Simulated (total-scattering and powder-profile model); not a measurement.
# AlN: how vibrations blur the distances

AlN in the hexagonal space group P6₃mc; a = 3.113 Å and c = 4.981 Å. G(r) was computed for neutrons from the same positions with three strengths of thermal motion, and cut at Q = 30 Å⁻¹.

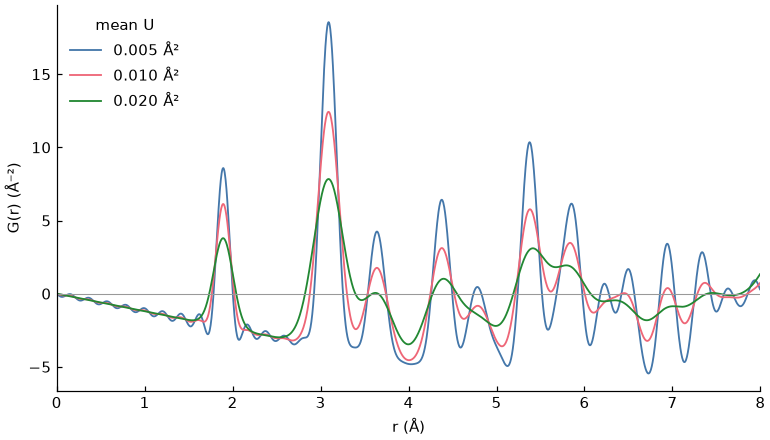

The highest peak shown, at 3.09 Å, sinks from 18.6 to 7.8 Å⁻² as the mean square displacement of the atoms (along one direction) goes from 0.005 to 0.020 Å². A pair's distance spreads by the displacements of both atoms, so its peak has the variance Uᵢ + Uⱼ; the number of pairs, and with it the area, stays. The model lets near neighbours move partly together, which keeps the first peaks sharper than the far ones.
